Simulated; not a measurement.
**HCl (Fmmm): phonons up a ladder of methods**

Aim: how much do the phonons of HCl (Fmmm) hang on the functional and the potentials, and what does each cost?

Main program and level: unnamed code; DFT PBEsol, scalar-relativistic, plane waves, PAW, in the first sound run; inputs show where later runs differ.

The database entry behind the starting cell is an old determination (1933), so it need not match the best structure at ambient conditions.

## (1) Set-up

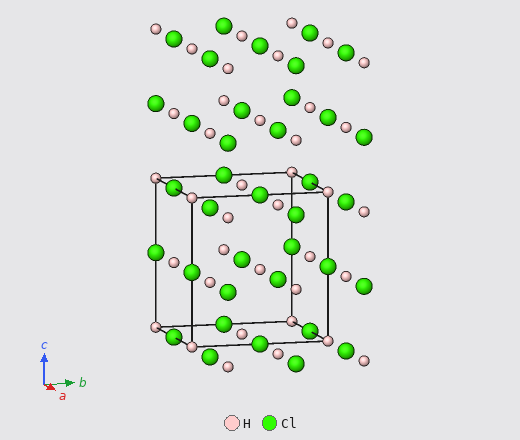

The starting structure, seen slightly off an axis (hydrogen pink, chlorine green). 2×1×2 cells are drawn. This picture shows the conventional cell, with its axes. Some periodic images of atoms are drawn too.

## (2) Coarse relaxation

The start is far from rest, so a relaxation with loose tolerances brings it close first.

Input file input.yaml:

```yaml
crystal:
  lattice:
    - [0.0, 2.675, 2.855]
    - [2.515, 0.0, 2.855]
    - [2.515, 2.675, 0.0]
  atoms:
    - { symbol: H, position: [0.0, 0.0, 0.0] }
    - { symbol: Cl, position: [0.5, 0.5, 0.5] }
kpoints:
  mp_grid: { grid: [6, 6, 6] }
hamiltonian:
  xc: pbesol
scf:
  occupations: { method: gaussian, width: 0.1 }
output:
  forces: true
  stress: true
  eigenvalues: true
relax:
  adjacent_minimum: "off"
  f_tol: 0.05
  max_steps: 80
  cell: { stress_tol: 0.5 }
```

The run is started by

```console
> dft run input.yaml --threads 4 --pin off --max-ram 7168MiB --backend cpu --events-out ev --progress --plain --runs-dir out
```

Numbers of over 12 decimals in the logs are rounded to 6 here.

The program printed:

```text
The last accepted step is kept in <dir> (removed where the run ends without a failure and the disk answers)
Engine: dft, aarch64-unknown-linux-gnu
Pseudopotentials: kind: paw
Pseudopotential: H, paw, valence charge 1, recommended cutoff 420 eV (normal), H.paw
Pseudopotential: Cl, paw, valence charge 7, recommended cutoff 420 eV (normal), Cl.paw
Functional definition: PBEsol
  exchange = pbesol_x
[...]
--- Relaxed structure (17 steps of the walk, 17 accepted, 2 SCFs on fresh bases) ---
  F+E_penalty+E_count = -1076.87917786 eV   max|allowed force component| = 9.244e-30 eV/Å   (the final SCF, on the basis selected at the relaxed cell)
  cell:  # Å, volume = 40.9198 Å³
    - [0.0, 3.635509, 3.666545]
    - [1.534903, 0.0, 3.666545]
    - [1.534903, 3.635509, 0.0]
  atoms:
    - { symbol: H, position: [0, 0, 0] }
    - { symbol: Cl, position: [0.5, 0.500000, 0.5] }
[key lines of the parts left out:]
SCF converged after 4 iterations
Free energy (F): -1076.879178 eV
Fermi energy:    -0.680162 eV
P = ⅓ Tr σ = 0.0798 GPa (0.798 kbar)
```

It took 6.7 s on 4 threads of Arm Neoverse V2, shared host; peak memory 0.27 GiB.

Step by step:

```tsv
step	energy less that of the first step (eV)	largest force component (eV/Å)	pressure (GPa)	volume (Å³)
1	0.0000	0.0000	-10.79	38.41
2	-0.2950	0.0000	-11.12	34.70
3	-0.5664	0.0000	-10.80	31.64
4	-0.8209	0.0000	-9.83	29.33
5	-1.0817	0.0000	-8.19	27.42
6	-1.3619	0.0000	-5.87	25.82
7	-1.6518	0.0000	-2.57	24.45
8	-1.9245	0.0000	2.21	23.55
9	-2.1225	0.0000	4.95	24.24
10	-2.2414	0.0000	5.74	25.40
11	-2.3254	0.0000	3.74	27.43
12	-2.3811	0.0000	1.83	29.93
13	-2.4100	0.0000	0.78	32.49
14	-2.4194	0.0000	0.08	35.04
15*	-2.4366	0.0000	0.48	35.04
16	-2.4445	0.0000	0.24	37.41
17	-2.4474	0.0000	0.09	39.79
18	-2.4476	0.0000	0.03	40.92
19*	-2.4506	0.0000	0.08	40.92
```

Relaxation steps marked * repeat the geometry before them on a plane-wave basis chosen anew for their cell, so energy and pressure can jump there.

The run keeps the 8 symmetry operations that it works with, so distortions that break them were not tested.

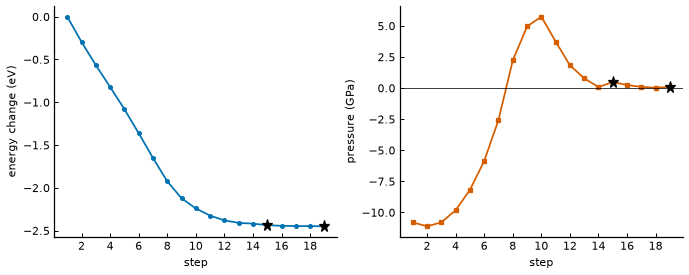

Energy and pressure along the relaxation. Stars mark steps on a basis chosen anew.

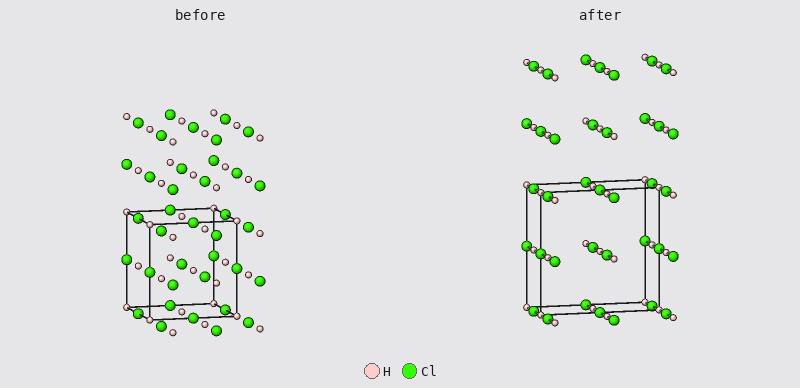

Before and after, at one scale.

```tsv
cell as run	before	after	change
a (Å)	3.912	5.163	+32.0 %
b (Å)	3.805	3.975	+4.5 %
c (Å)	3.672	3.946	+7.5 %
α (°)	63.08	81.36	+29.0 %
β (°)	60.12	49.56	-17.6 %
γ (°)	56.80	49.08	-13.6 %
volume (Å³/atom)	19.21	20.46	+6.5 %
```

The relaxed structure:

```xyz
2
Lattice="0.0000 3.6355 3.6665 1.5349 0.0000 3.6665 1.5349 3.6355 0.0000" Properties=species:S:1:pos:R:3 pbc="T T T"
H     0.0000    0.0000    0.0000
Cl    1.5349    3.6355    3.6665
```

Numbers from this step:

```
pressure           : 0.07976 GPa
gap on the k-mesh  : 2.762 eV
volume per atom    : 20.46 Å³
direct gap on mesh : 3.165 eV
```

In this step the volume went from 19.21 to 20.46 Å³/atom.

## (3) Bringing the structure to rest

Harmonic phonons are second derivatives at a point where the forces vanish, and they are wanted at zero stress, so atoms and cell are relaxed first.

Input file input.yaml:

```yaml
crystal:
  lattice:
    - [0.0, 3.6355088671, 3.6665451023]
    - [1.534902918, 0.0, 3.6665451023]
    - [1.534902918, 3.6355088671, 0.0]
  atoms:
    - { symbol: H, position: [0.0, 0.0, 0.0] }
    - { symbol: Cl, position: [0.5, 0.5, 0.5] }
kpoints:
  mp_grid: { grid: [8, 8, 8] }
hamiltonian:
  xc: pbesol
scf:
  occupations: { method: gaussian, width: 0.02 }
output:
  forces: true
  stress: true
  eigenvalues: true
relax:
  adjacent_minimum: "off"
  f_tol: 0.005
  max_steps: 80
  cell: { stress_tol: 0.05 }
```

The program printed:

```text
[...]
Crystal: 2 atoms, lattice volume = 40.920 Å³
Basis set: ecut = 420 eV, 785 PW (Γ), exchange–correlation on 72×54×54 points (8 copies of the dense FFT grid, shifted against one another)
Bands: 8, of which v1, the nominal top of the filled ones, is band 4 counted from 1 (3 counted from 0)
Symmetry: 8 space group operations
[...]
k-points: 95 of 512
[...]
P = ⅓ Tr σ = 0.0220 GPa (0.220 kbar)
--- Band table (eV; the first three rows and the last of 95) ---
[...]
--- Relaxed structure (5 steps of the walk, 5 accepted, 1 SCFs on fresh bases) ---
[...]
cell:  # Å, volume = 43.0528 Å³
    - [0.0, 3.746240, 3.747564]
    - [1.533300, 0.0, 3.747564]
    - [1.533300, 3.746240, 0.0]
  atoms:
    - { symbol: H, position: [0, 0, 0] }
    - { symbol: Cl, position: [0.500000, 0.5, 0.500000] }
[key lines of the parts left out:]
SCF converged after 5 iterations
Free energy (F): -1076.901963 eV
Fermi energy:    -0.983059 eV
```

It took 4 s on 4 threads; peak memory 0.32 GiB; 14 s of CPU time.

Step by step:

```tsv
step	energy less that of the first step (eV)	largest force component (eV/Å)	pressure (GPa)	volume (Å³)
1	0.0000	0.0000	0.00	40.92
2	-0.0001	0.0000	0.04	41.09
3	-0.0003	0.0000	0.11	42.18
4	-0.0002	0.0000	0.07	42.74
5	-0.0002	0.0000	0.01	43.05
6*	-0.0008	0.0000	0.02	43.05
```

Relaxation steps marked * repeat the geometry before them on a plane-wave basis chosen anew for their cell, so energy and pressure can jump there.

Forces are held to the 8 operations that the run works with; a distortion that breaks them can't arise in this run.

```tsv
cell as run	before	after	change
a (Å)	5.163	5.299	+2.6 %
b (Å)	3.975	4.049	+1.9 %
c (Å)	3.946	4.048	+2.6 %
α (°)	81.36	81.75	+0.5 %
β (°)	49.56	49.13	-0.9 %
γ (°)	49.08	49.11	+0.1 %
volume (Å³/atom)	20.46	21.53	+5.2 %
```

The relaxed structure:

```cif
data_structure
_symmetry_space_group_name_H-M 'P 1'
_symmetry_Int_Tables_number 1
_cell_length_a 5.2989
_cell_length_b 4.0491
_cell_length_c 4.0479
_cell_angle_alpha 81.753
_cell_angle_beta 49.133
_cell_angle_gamma 49.113
_cell_volume 43.05
loop_
_atom_site_label
_atom_site_type_symbol
_atom_site_fract_x
_atom_site_fract_y
_atom_site_fract_z
_atom_site_occupancy
H1 H 0.00000 0.00000 0.00000 1
Cl2 Cl 0.50000 0.50000 0.50000 1
```

Numbers from this step:

```
pressure           : 0.02204 GPa
gap on the k-mesh  : 2.879 eV
volume per atom    : 21.53 Å³
direct gap on mesh : 3.298 eV
```

In this step the volume went from 20.46 to 21.53 Å³/atom.

## (4) Relaxing to small forces for the phonons

Phonons need a cell at rest on their own settings, so the relaxation is repeated with tight tolerances on forces and stress on the k mesh and occupations of the first response run.

input.yaml, the sections that differ from step 3:

```yaml
crystal:
  lattice:
    - [0.0, 3.7462402599, 3.7475644829]
    - [1.5332998583, 0.0, 3.7475644829]
    - [1.5332998583, 3.7462402599, 0.0]
  atoms:
    - { symbol: H, position: [0.0, 0.0, 0.0] }
    - { symbol: Cl, position: [0.5, 0.5, 0.5] }
scf:
  occupations: { method: fixed }
relax:
  adjacent_minimum: "off"
  f_tol: 0.001
  max_steps: 60
  cell: { stress_tol: 0.01 }
# kpoints, hamiltonian, output: as in step 3
```

The program printed:

```text
[...]
Crystal: 2 atoms, lattice volume = 43.053 Å³
Basis set: ecut = 420 eV, 821 PW (Γ), exchange–correlation on 72×60×60 points (8 copies of the dense FFT grid, shifted against one another)
Bands: 8, of which v1, the nominal top of the filled ones, is band 4 counted from 1 (3 counted from 0)
Symmetry: 8 space group operations
[...]
k-points: 95 of 512
[...]
P = ⅓ Tr σ = -0.0013 GPa (-0.013 kbar)
--- Band table (eV; the first three rows and the last of 95) ---
[...]
--- Relaxed structure (5 steps of the walk, 5 accepted, 1 SCFs on fresh bases) ---
[...]
cell:  # Å, volume = 43.5382 Å³
    - [0.0, 3.767601, 3.767766]
    - [1.533527, 0.0, 3.767766]
    - [1.533527, 3.767601, 0.0]
  atoms:
    - { symbol: H, position: [0, 0, 0] }
    - { symbol: Cl, position: [0.500000, 0.500000, 0.5] }
[key lines of the parts left out:]
SCF converged after 6 iterations
Free energy (F): -1076.902002 eV
Fermi energy:    -2.491262 eV
```

The job ended after 4.3 s (4 threads; peak memory 0.3 GiB; 15 s of CPU time).

Step by step:

```tsv
step	energy less that of the first step (eV)	largest force component (eV/Å)	pressure (GPa)	volume (Å³)
1	0.0000	0.0000	0.02	43.05
2	0.0000	0.0000	0.01	43.09
3	0.0001	0.0000	-0.02	43.35
4	0.0001	0.0000	-0.01	43.47
5	0.0001	0.0000	0.00	43.54
6*	0.0000	0.0000	0.00	43.54
```

Relaxation steps marked * repeat the geometry before them on a plane-wave basis chosen anew for their cell, so energy and pressure can jump there.

The run keeps the 8 symmetry operations that it works with, so distortions that break them were not tested.

```tsv
cell as run	before	after	change
a (Å)	5.299	5.328	+0.6 %
b (Å)	4.049	4.068	+0.5 %
c (Å)	4.048	4.068	+0.5 %
α (°)	81.75	81.83	+0.1 %
β (°)	49.13	49.09	-0.1 %
γ (°)	49.11	49.08	-0.1 %
volume (Å³/atom)	21.53	21.77	+1.1 %
```

Final coordinates:

```cif
data_structure
_symmetry_space_group_name_H-M 'P 1'
_symmetry_Int_Tables_number 1
_cell_length_a 5.3283
_cell_length_b 4.0679
_cell_length_c 4.0677
_cell_angle_alpha 81.829
_cell_angle_beta 49.087
_cell_angle_gamma 49.084
_cell_volume 43.54
loop_
_atom_site_label
_atom_site_type_symbol
_atom_site_fract_x
_atom_site_fract_y
_atom_site_fract_z
_atom_site_occupancy
H1 H 0.00000 0.00000 0.00000 1
Cl2 Cl 0.50000 0.50000 0.50000 1
```

Numbers from this step:

| Quantity | Value |
| --- | --- |
| pressure | -0.001256 GPa |
| gap on the k-mesh | 2.888 eV |
| volume per atom | 21.77 Å³ |
| direct gap on mesh | 3.315 eV |

The forces vanish by symmetry and the pressure is -0.001 GPa, within the tolerances set. The cell now holds 21.77 Å³/atom. Within 0.01 Å the structure now has space group I4/mmm, not the Fmmm of the start.

(Continued in part 2 of 3.)

[Logs are printed without paths, hosts, clocks, repeated set-up lines and the standing remarks that a program may print on its own settings, such as how far it seeks lower states.]

[Hosts, paths, dates, database ids (printed as entryN), source tags and the programs' standing remarks are cut or masked in the printed files.]
